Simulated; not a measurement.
## SiC (F-43m): F_C, q = −1

How does the lattice of SiC (F-43m) respond to F_C at charge −1, and which states lie at the filling edge? The model is a cell of 54 host atoms with 1 C taken out and 1 F put in.

Program: an electronic-structure code. Level of theory: plane-wave PAW DFT, r2SCAN; relaxation and single points of a defect supercell at fixed charge in a uniform background. Results are calculated unless marked as measured.

## Step 1: Starting point

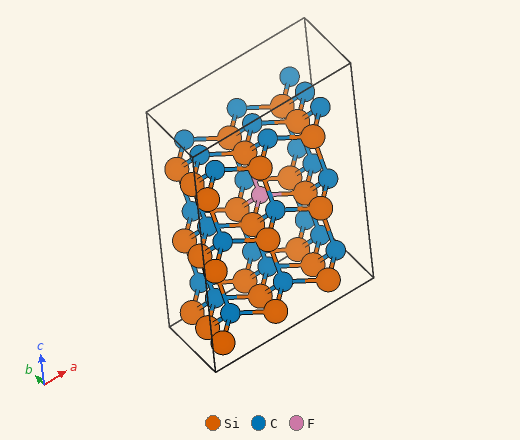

The cell as given, slightly off an axis (silicon orange, carbon blue, fluorine pink).

The cell holds 54 atoms: 27 Si, 26 C and 1 F. Its edges and angles: a = 9.242 Å, b = 9.242 Å, c = 9.242 Å, α = 60.0°, β = 60.0°, γ = 60.0°. It derives from SiC (space group F-43m). Nearest the centre at fractional (0.417, 0.417, 0.417): F28 at 0.00 Å, Si29 at 1.89 Å, Si33 at 1.89 Å, Si45 at 1.89 Å, Si27 at 1.89 Å, C46 at 3.08 Å, C34 at 3.08 Å, C16 at 3.08 Å. The cell carries charge −1.

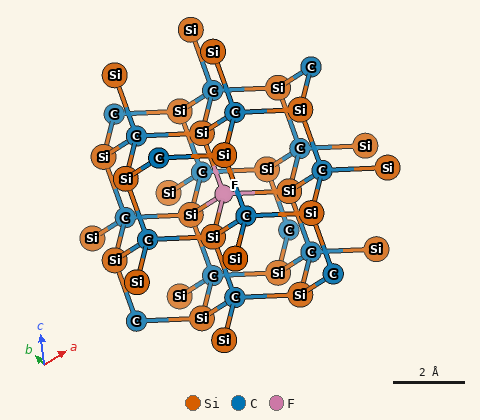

The atoms within 5 Å of the centre.

As a file:

```xyz
54
Lattice="0.0000 6.5349 6.5349 6.5349 0.0000 6.5349 6.5349 6.5349 0.0000" Properties=species:S:1:pos:R:3 pbc="T T T"
Si    0.0000    0.0000    0.0000
C     1.0891    1.0891    1.0891
Si    2.1783    2.1783    0.0000
C     3.2674    3.2674    1.0891
Si    4.3566    4.3566    0.0000
C     5.4457    5.4457    1.0891
Si    2.1783    0.0000    2.1783
C     3.2674    1.0891    3.2674
Si    4.3566    2.1783    2.1783
C     5.4457    3.2674    3.2674
Si    6.5349    4.3566    2.1783
C     7.6240    5.4457    3.2674
Si    4.3566    0.0000    4.3566
C     5.4457    1.0891    5.4457
Si    6.5349    2.1783    4.3566
C     7.6240    3.2674    5.4457
Si    8.7132    4.3566    4.3566
C     9.8023    5.4457    5.4457
Si    0.0000    2.1783    2.1783
C     1.0891    3.2674    3.2674
Si    2.1783    4.3566    2.1783
C     3.2674    5.4457    3.2674
Si    4.3566    6.5349    2.1783
C     5.4457    7.6240    3.2674
Si    2.1783    2.1783    4.3566
C     3.2674    3.2674    5.4457
Si    4.3566    4.3566    4.3566
F     5.4457    5.4457    5.4457
Si    6.5349    6.5349    4.3566
C     7.6240    7.6240    5.4457
Si    4.3566    2.1783    6.5349
C     5.4457    3.2674    7.6240
Si    6.5349    4.3566    6.5349
C     7.6240    5.4457    7.6240
Si    8.7132    6.5349    6.5349
C     9.8023    7.6240    7.6240
Si    0.0000    4.3566    4.3566
C     1.0891    5.4457    5.4457
Si    2.1783    6.5349    4.3566
C     3.2674    7.6240    5.4457
Si    4.3566    8.7132    4.3566
C     5.4457    9.8023    5.4457
Si    2.1783    4.3566    6.5349
C     3.2674    5.4457    7.6240
Si    4.3566    6.5349    6.5349
C     5.4457    7.6240    7.6240
Si    6.5349    8.7132    6.5349
C     7.6240    9.8023    7.6240
Si    4.3566    4.3566    8.7132
C     5.4457    5.4457    9.8023
Si    6.5349    6.5349    8.7132
C     7.6240    7.6240    9.8023
Si    8.7132    8.7132    8.7132
C     9.8023    9.8023    9.8023
```

The host's dielectric constants go in as inputs: 7.06 for the electrons alone, 10.43 with the ions, computed on the host (DFPT, PBEsol, on the r2SCAN cell), and a cell off the functional's own equilibrium shifts the ionic part.

The cell's shortest repeat is 9.2 Å.

## Step 2: Geometry, r2SCAN

Each atom starts 0.05 Å or so off its site in a random direction: a symmetric start keeps its symmetry, and would miss off-centre moves and Jahn–Teller distortions. Forces are taken on a 2×2×2 shifted mesh. The cell holds 1 electron more than the neutral one, with a uniform background that keeps it neutral on the whole.

Input file qm1.relax/input.yaml:

```yaml
crystal:
  lattice:
    - [0.0, 2.17829624, 2.17829624]
    - [2.17829624, 0.0, 2.17829624]
    - [2.17829624, 2.17829624, 0.0]
  atoms:
    - { symbol: Si, position: [0.0, 0.0, 0.0] }
    - { symbol: C, position: [0.25, 0.25, 0.25] }
  supercell: [3, 3, 3]
  defects: [{ substitution: { at: 27, symbol: F } }]
total_charge: -1
basis:
  ecutwfc: 500
  xc_grid: 2
hamiltonian:
  xc: r2scan
  pseudopotentials: { kind: paw, paw: { folder: soft_1 } }
kpoints:
  mp_grid: { grid: [2, 2, 2], shift: [0.5, 0.5, 0.5] }
scf:
  occupations: { method: fixed }
  max_iter: 60
output:
  forces: true
  charged_corrections: { epsilon: 7.06, static_epsilon: 10.43 }
relax:
  f_tol: 0.02
  max_steps: 80
  random_displacement: { amplitude: 0.05, seed: 5861 }
checkpoint:
  write: "../qm1.relax.run"
  compress: false
  write_wavefunctions: true
  write_every: 100000
```

Command:

```bash
dft run input.yaml --threads 4 --pin off --max-ram 7536MiB --backend cpu --events-out ev --progress --plain --runs-dir out
```

Numbers of over 12 decimals in the logs are rounded to 6 here.

The program printed:

```text
[... repeated set-up lines and file paths are left out, and long positions are rounded to six places ...]
Engine: dft, x86_64-unknown-linux-gnu
Pseudopotentials: kind: paw
Pseudopotential: Si, paw, valence charge 4, recommended cutoff 500 eV (meta_gga), soft_1/Si.paw
Pseudopotential: C, paw, valence charge 4, recommended cutoff 500 eV (meta_gga), soft_1/C.paw
Pseudopotential: F, paw, valence charge 7, recommended cutoff 500 eV (meta_gga), soft_1/F.paw
Functional definition: r2SCAN
  parameter k0 = 0.174
  parameter k1 = 0.065
  parameter a1 = 4.9479
  exchange = r2scan_x(k0 = k0, k1 = k1, a1 = a1)
  correlation = r2scan_c
Crystal: 54 atoms, lattice volume = 558.142 Å³
Basis set: ecut = 500 eV, 14163 PW (Γ), exchange–correlation on 144×144×144 points (8 copies of the dense FFT grid, shifted against one another)
Bands: 164, of which v1, the nominal top of the filled ones, is band 110 counted from 1 (109 counted from 0)
Symmetry: 1 space group operations
k-points: 4 of 8 (time reversal used)
Non-local potential: Si, projectors of the file, l = 0: 2, l = 1: 2, l = 2: 1
Non-local potential: C, projectors of the file, l = 0: 2, l = 1: 2, l = 2: 1
Non-local potential: F, projectors of the file, l = 0: 2, l = 1: 2, l = 2: 1
PAW form: soft (Blöchl's): semilocal exchange-correlation on the pseudo side does not see the compensation charge
PAW frozen core: Si, regenerated for the run's functional (the file was generated under x = pbe(κ = 0.804, μ = 0.219515), c = pbe(β = 0.066725))
PAW frozen core: C, regenerated for the run's functional (the file was generated under x = pbe(κ = 0.804, μ = 0.219515), c = pbe(β = 0.066725))
PAW frozen core: F, regenerated for the run's functional (the file was generated under x = pbe(κ = 0.804, μ = 0.219515), c = pbe(β = 0.066725))
PAW one-centre angular grid: Si, 302 points (default); XC on 160 Gauss nodes
PAW one-centre angular grid: C, 302 points (default); XC on 219 of its mesh's 2255 points in the sphere
PAW one-centre angular grid: F, 302 points (default); XC on 160 Gauss nodes
Initial density: superposition of atomic densities (chi_scale 0.1, normalization cell, long waves kept (reshape's long-wave potential 0.69 eV rms))
Initial wavefunctions: pseudopotential atomic-orbital guess
Functional: x = r2scan, c = r2scan; τ floored in thin density (d = 2e-4 eV/Å³)
SCF iter   1: F=—  HF=-24664.411828 eV  |F-HF|=—  |Δ(HF+E_count)|=         —  Δρ=1.81e-1  dr2=2.85e2  dr2_τ=1.64e1  ethr=3.10e-3  ⟨swp⟩=5.8  Hψ=2300  notcnv=0  defer=200
preconditioner: auto → Resta (q_TF=auto, 2.336 Å⁻¹)  ε∞=4.0  [insulator: Δε(μ)=0.027 eV  Ē_g=13.567 eV  n_scr=112 (ndim 8)  ℏωp=23.3 eV  f_vac=0.000  ε∞_Penn≈4.0]
SCF iter   2: F=—  HF=-24606.511613 eV  |F-HF|=—  |Δ(HF+E_count)|=    5.79e1  Δρ=8.60e-2  dr2=2.58e1  dr2_τ=4.17e0  ethr=3.10e-3  ⟨swp⟩=7.2  Hψ=2965  notcnv=0  defer=207
SCF iter   3: F=—  HF=-24602.077683 eV  |F-HF|=—  |Δ(HF+E_count)|=    4.43e0  Δρ=2.85e-2  dr2=4.03e0  dr2_τ=2.67e-1  ethr=3.10e-3  ⟨swp⟩=4.0  Hψ=1603  notcnv=0  defer=208
SCF iter   4: F=—  HF=-24602.338288 eV  |F-HF|=—  |Δ(HF+E_count)|=   2.61e-1  Δρ=1.05e-2  dr2=4.47e-1  dr2_τ=1.95e-2  ethr=1.83e-3  ⟨swp⟩=5.2  Hψ=1108  notcnv=0  defer=208
SCF iter   5: F=—  HF=-24602.412995 eV  |F-HF|=—  |Δ(HF+E_count)|=   7.47e-2  Δρ=1.75e-3  dr2=1.41e-2  dr2_τ=1.18e-3  ethr=2.03e-4  ⟨swp⟩=4.8  Hψ=909  notcnv=0  defer=208
SCF iter   6: F=—  HF=-24602.413423 eV  |F-HF|=—  |Δ(HF+E_count)|=   4.27e-4  Δρ=3.52e-4  dr2=7.87e-4  dr2_τ=6.53e-5  ethr=6.39e-6  ⟨swp⟩=4.8  Hψ=928  notcnv=0  defer=208
SCF iter   7: F=—  HF=-24602.413362 eV  |F-HF|=—  |Δ(HF+E_count)|=   6.02e-5  Δρ=1.15e-4  dr2=8.46e-5  dr2_τ=9.37e-6  ethr=3.58e-7  ⟨swp⟩=3.5  Hψ=1084  notcnv=0  defer=208
SCF iter   8: F=-24602.413356 eV  HF=-24602.413357 eV  |F-HF|=1.14e-6  |Δ(HF+E_count)|=   5.03e-6  Δρ=2.49e-5  dr2=3.88e-6  dr2_τ=2.33e-7  ethr=4.55e-9  ⟨swp⟩=7.2  Hψ=2268  notcnv=0
SCF 1 converged in 8 iterations: F = -24602.413356 eV  dr2 = 3.88e-6
  greatest PAW one-centre occupation: 0.962 electrons in one spin orbital (limit 2), on the F atom at site 27 (counted from 0), in its partial waves of l = 0
relax step   1: F+E_penalty+E_count = -24602.41335611 eV  Δ(F+E_penalty+E_count) = +0.000e0 eV  max|allowed force component| = 4.176e0 eV/Å  Δτ_max = 0.0000 Å  (8 SCF iters, dr2 threshold 1.00e-5 eV, accepted)
[... the SCF cycles and remarks between the steps are left out from here to the last step ...]
relax step   2: F+E_penalty+E_count = -24605.31329918 eV  Δ(F+E_penalty+E_count) = -2.900e0 eV  max|allowed force component| = 2.273e0 eV/Å  Δτ_max = 0.1225 Å  (6 SCF iters, dr2 threshold 1.00e-4 eV, accepted)
relax step   3: F+E_penalty+E_count = -24606.58283971 eV  Δ(F+E_penalty+E_count) = -1.270e0 eV  max|allowed force component| = 8.457e-1 eV/Å  Δτ_max = 0.1545 Å  (6 SCF iters, dr2 threshold 1.00e-4 eV, accepted)
relax step   4: F+E_penalty+E_count = -24606.77809511 eV  Δ(F+E_penalty+E_count) = -1.953e-1 eV  max|allowed force component| = 9.005e-1 eV/Å  Δτ_max = 0.1684 Å  (6 SCF iters, dr2 threshold 9.90e-5 eV, accepted)
relax step   5: F+E_penalty+E_count = -24606.93891268 eV  Δ(F+E_penalty+E_count) = -1.608e-1 eV  max|allowed force component| = 5.023e-1 eV/Å  Δτ_max = 0.1951 Å  (6 SCF iters, dr2 threshold 1.00e-4 eV, accepted)
relax step   6: F+E_penalty+E_count = -24607.00925667 eV  Δ(F+E_penalty+E_count) = -7.034e-2 eV  max|allowed force component| = 6.131e-1 eV/Å  Δτ_max = 0.1373 Å  (6 SCF iters, dr2 threshold 7.85e-5 eV, accepted)
relax step   7: F+E_penalty+E_count = -24607.12246340 eV  Δ(F+E_penalty+E_count) = -1.132e-1 eV  max|allowed force component| = 6.265e-1 eV/Å  Δτ_max = 0.1161 Å  (6 SCF iters, dr2 threshold 1.00e-4 eV, accepted)
relax step   8: F+E_penalty+E_count = -24607.26240719 eV  Δ(F+E_penalty+E_count) = -1.399e-1 eV  max|allowed force component| = 7.873e-1 eV/Å  Δτ_max = 0.1968 Å  (6 SCF iters, dr2 threshold 1.00e-4 eV, accepted)
relax step   9: F+E_penalty+E_count = -24607.33585974 eV  Δ(F+E_penalty+E_count) = -7.345e-2 eV  max|allowed force component| = 6.342e-1 eV/Å  Δτ_max = 0.0982 Å  (5 SCF iters, dr2 threshold 1.00e-4 eV, accepted)
relax step  10: F+E_penalty+E_count = -24607.33798994 eV  Δ(F+E_penalty+E_count) = -2.130e-3 eV  max|allowed force component| = 8.098e-1 eV/Å  Δτ_max = 0.1889 Å  (6 SCF iters, dr2 threshold 1.00e-4 eV, accepted)
relax step  11: F+E_penalty+E_count = -24607.38910178 eV  Δ(F+E_penalty+E_count) = -5.111e-2 eV  max|allowed force component| = 1.438e-1 eV/Å  Δτ_max = 0.1217 Å  (6 SCF iters, dr2 threshold 1.00e-4 eV, accepted)
relax step  12: F+E_penalty+E_count = -24607.39535264 eV  Δ(F+E_penalty+E_count) = -6.251e-3 eV  max|allowed force component| = 6.372e-2 eV/Å  Δτ_max = 0.0176 Å  (5 SCF iters, dr2 threshold 1.29e-6 eV, accepted)
relax step  13: F+E_penalty+E_count = -24607.39620662 eV  Δ(F+E_penalty+E_count) = -8.540e-4 eV  max|allowed force component| = 2.917e-2 eV/Å  Δτ_max = 0.0051 Å  (6 SCF iters, accepted)
SCF iter   1: F=—  HF=-24607.396562 eV  |F-HF|=—  |Δ(HF+E_count)|=         —  Δρ=1.36e-4  dr2=1.13e-4  dr2_τ=1.44e-4  ethr=5.17e-7  ⟨swp⟩=5.0  Hψ=1311  notcnv=0  defer=208
SCF iter   2: F=—  HF=-24607.396597 eV  |F-HF|=—  |Δ(HF+E_count)|=   3.47e-5  Δρ=6.73e-5  dr2=2.62e-5  dr2_τ=4.70e-7  ethr=5.13e-8  ⟨swp⟩=2.0  Hψ=1128  notcnv=0  defer=206
SCF iter   3: F=—  HF=-24607.396359 eV  |F-HF|=—  |Δ(HF+E_count)|=   2.38e-4  Δρ=1.42e-5  dr2=1.23e-6  dr2_τ=5.98e-8  ethr=1.19e-8  ⟨swp⟩=2.0  Hψ=905  notcnv=0  defer=191
SCF iter   4: F=-24607.396359 eV  HF=-24607.396359 eV  |F-HF|=8.38e-9  |Δ(HF+E_count)|=   1.36e-7  Δρ=4.53e-6  dr2=8.42e-8  dr2_τ=6.19e-9  ethr=4.55e-11  ⟨swp⟩=3.8  Hψ=2586  notcnv=0
SCF 14 converged in 4 iterations: F = -24607.396359 eV  dr2 = 8.42e-8
relax step  14: F+E_penalty+E_count = -24607.39635896 eV  Δ(F+E_penalty+E_count) = -1.523e-4 eV  max|allowed force component| = 3.636e-3 eV/Å  Δτ_max = 0.0025 Å  (4 SCF iters, accepted)
NSCF: frozen V_eff on 4 k-points
the band table was solved once a step of the walk had ended and its energy, with any forces and stress, was formed, with the checks that follow a solve (3851 applications of the Hamiltonian). They found nothing against the state; [...]
iter 1 solved again at ethr=3.84e-11 eV; its pass at ethr=3.10e-3 eV (dr2=8.44e-8 eV) is discarded
SCF iter   1: F=—  HF=-24607.396359 eV  |F-HF|=—  |Δ(HF+E_count)|=         —  Δρ=4.53e-6  dr2=8.44e-8  dr2_τ=6.20e-9  ethr=3.84e-11  ⟨swp⟩=1.0  Hψ=1828  notcnv=0
SCF iter   2: F=-24607.396359 eV  HF=-24607.396359 eV  |F-HF|=7.16e-9  |Δ(HF+E_count)|=   4.54e-9  Δρ=2.03e-6  dr2=1.96e-8  dr2_τ=9.33e-10  ethr=3.83e-11  ⟨swp⟩=4.0  Hψ=1883  notcnv=0
SCF 15 converged in 2 iterations: F = -24607.396359 eV  dr2 = 1.96e-8
NSCF: frozen V_eff on 4 k-points
the band table was solved once a step of the walk had ended and its energy, with any forces and stress, was formed, with the checks that follow a solve (2487 applications of the Hamiltonian). They found nothing against the state; [...]
SCF converged after 2 iterations
Free energy (F): -24607.396359 eV
Harris-Foulkes:  -24607.396359 eV  (|F-HF|=7.16e-9)
Internal energy: -24607.396359 eV  (E = F + TS)
E sigma→0 (E₀):  -24607.396359 eV
Fermi energy:    11.823642 eV
--- Per-component energies (eV) ---
  E_band       = 654.140748
  E_kinetic    = 3744.605924
  E_local      = -3182.445046  (includes V_loc(G=0)·N_el)
  E_nonlocal   = 1256.500845
  E_hartree    = 1124.635028
  E_xc         = -2778.840518
  E_vxc        = -3244.337698  (∫ρ·V_xc dr)
  E_paw        = -16845.157350  (= ΣΔE_a)
  E_vpaw       = -323.422467  (= ΣTr[D̂ρ^β])
  E_aug_tail   = 0.000690  (compensation charges beyond the density's cutoff)
  E_vtau       = 153.968192  (kinetic-family band-sum trace: ∫τ·v_τ [+ j·A + Jᵃ·Aᵃ] dr)
  E_ewald      = -7923.956726
  E_core_change = -2.739206  (= ΣΔE_core)
  E_smearing   = -0.000000  (= −TS)
  E_closure    = 0.000000  (closes the sum)
  E_deformation_potential = -18.020565  (in the stress; not in F)
  Σ components = -24607.396359   (vs F -24607.396359, Δ=0.00e0)
--- Forces (eV/Å), atoms counted from 1 ---
  atom   1  Si    -0.00021857    -0.00044673    -0.00026913
  atom   2  C     -0.00086902     0.00008147    -0.00069301
  [... 9 atoms left out ...]
  atom  12  C      0.00158119     0.00020802    -0.00242030
  [... 3 atoms left out ...]
  atom  16  C      0.00205710    -0.00167209     0.00029963
  [... 10 atoms left out ...]
  atom  27  Si    -0.00288818    -0.00302069    -0.00299868
  atom  28  F     -0.00232463    -0.00078749     0.00369100
  atom  29  Si     0.00299105     0.00276822    -0.00208899
  atom  30  C      0.00108654     0.00121117     0.00201423
  [... 2 atoms left out ...]
  atom  33  Si     0.00333551    -0.00204412    -0.00120811
  atom  34  C      0.00041822     0.00100688     0.00169640
  [... 10 atoms left out ...]
  atom  45  Si    -0.00219851     0.00287928     0.00014952
  atom  46  C      0.00170639     0.00079366     0.00136824
  [... 8 atoms left out ...]
  max |Σ_I F_I| component: 5.62e-3 eV/Å
--- Charged-cell corrections in eV (Makov–Payne, q = -1.000 e, ε = 10.430) ---
  F (periodic)     = -24607.396359  (uncorrected; the corrections below are reported, never added to it)
  E_corr1          = +0.242156  (monopole, q²α_M/2εL)
  F Makov-Payne    = -24607.154203  (F + E_corr1; no measured alignment; for a localised charge, not one spread in a band: unchecked)
  no potential alignment in this run, which stands beside a crystal: run the host's input off dft write-host-input, and read the two finished runs by dft place-levels (neither reads a slab, a wire or a sheet, whose cell leaves a vacuum)
--- Band table (eV) ---
  k-point 0: bands = ["-18.4954", "-6.6765", "-5.6242", "-5.1867", [... 156 left out ...] "18.0771", "18.1009", "18.2956", "18.3709"]
  k-point 1: bands = ["-18.4954", "-6.3323", "-5.9587", "-5.6046", [... 156 left out ...] "17.9905", "18.0693", "18.1124", "18.2251"]
  [... further k-points left out ...]
--- Relaxed structure (14 steps of the walk, 14 accepted, 0 SCFs on fresh bases) ---
  F+E_penalty+E_count = -24607.39635896 eV   max|allowed force component| = 3.636e-3 eV/Å
  atoms:
    - { symbol: Si, position: [-0.002088, -0.002429, 0.003124] }
    - { symbol: C, position: [0.082695, 0.082363, 0.083558] }
    [... 9 atoms left out ...]
    - { symbol: C, position: [0.075210, 0.415119, 0.753204] }
    [... 3 atoms left out ...]
    - { symbol: C, position: [0.086368, 0.745449, 0.417906] }
    [... 10 atoms left out ...]
    - { symbol: Si, position: [0.320348, 0.319988, 0.361227] }
    - { symbol: F, position: [0.481459, 0.481143, 0.352942] }
    - { symbol: Si, position: [0.320677, 0.320314, 0.665637] }
    - { symbol: C, position: [0.412403, 0.412054, 0.744004] }
    [... 2 atoms left out ...]
    - { symbol: Si, position: [0.327486, 0.705579, 0.317528] }
    - { symbol: C, position: [0.418024, 0.754009, 0.417690] }
    [... 10 atoms left out ...]
    - { symbol: Si, position: [0.705796, 0.327176, 0.317575] }
    - { symbol: C, position: [0.754364, 0.417667, 0.417672] }
    [... 8 atoms left out ...]
```

Elapsed: 6.4 min, on 4 threads of Intel Xeon Platinum 8259CL at 2.50GHz (Skylake/Cascade Lake), shared host; peak memory 2.9 GiB.

Relaxation path:

```tsv
step	energy less that of the first step (eV)	largest force component (eV/Å)
1	0.0000	4.1762
2	-2.8999	2.2732
3	-4.1695	0.8457
4	-4.3647	0.9005
5	-4.5256	0.5023
6	-4.5959	0.6131
7	-4.7091	0.6265
8	-4.8491	0.7873
9	-4.9225	0.6342
10	-4.9246	0.8098
11	-4.9757	0.1438
12	-4.9820	0.0637
13	-4.9829	0.0292
14	-4.9830	0.0036
```

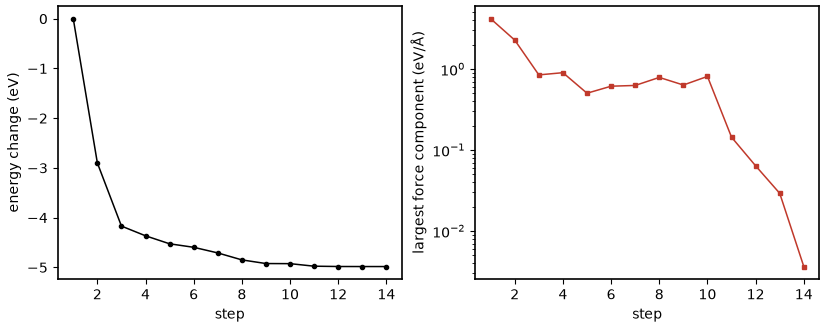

Energy and largest force along the relaxation.

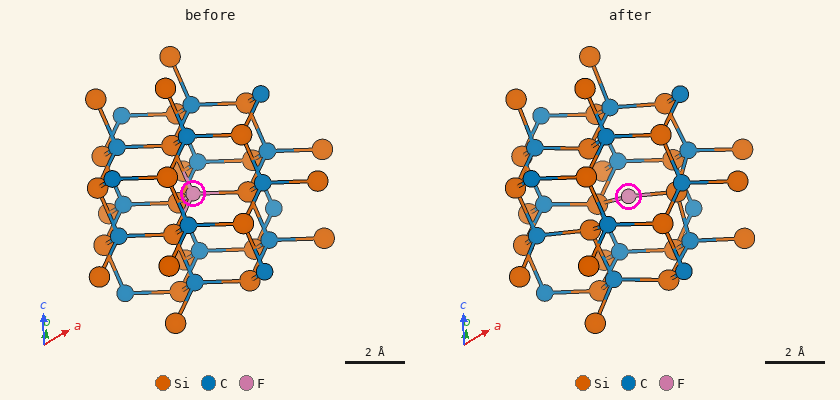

Before and after: the atoms that start within 5 Å of the centre. F28, which moves most, is ringed if it is among them.

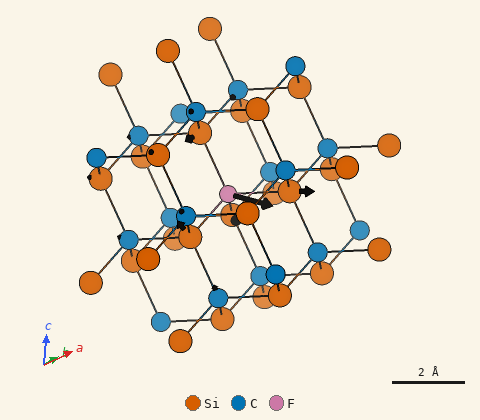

Displacements in the relaxation from the typed sites near the centre, exaggerated, the mean shift taken out; the longest in the cell stands for 0.85 Å.

The atoms that moved most (Å, from the sites as typed, ahead of the random displacement, the mean shift of all atoms taken out):

```tsv
atom	dx	dy	dz	length
F28	0.004	0.003	0.846	0.846
Si33	0.150	-0.145	0.218	0.301
Si45	-0.145	0.149	0.217	0.300
Si27	0.094	0.094	-0.170	0.216
Si29	-0.093	-0.093	-0.166	0.212
C26	0.073	0.073	-0.054	0.117
C30	-0.071	-0.071	-0.056	0.115
Si23	-0.021	0.017	-0.074	0.079
```

The largest force component ends at 0.0036 eV/Å, within the tolerance of 0.02 eV/Å. The energy fell by 4.98 eV, counted from the randomly displaced start.

Neighbours of F28 at the end:

```tsv
atom	distance (Å)
Si45	1.808
Si33	1.808
Si29	2.527
Si27	2.536
C34	2.596
C46	2.596
C32	2.601
C44	2.601
```

[end of part 1 of 2]

[Logs are printed without paths, hosts, clocks, repeated set-up lines and the standing remarks that a program may print on its own settings, such as how far it seeks lower states.]

[Hosts, paths, dates, database ids (printed as entryN), source tags and the programs' standing remarks are cut or masked in the printed files.]

[A defect's name tells the site on which it was built; relaxed atoms can leave that site.]

[For some hosts the program warned that the k-mesh of the response run may be too coarse for force constants and the static dielectric constant; such warnings are not shown here.]
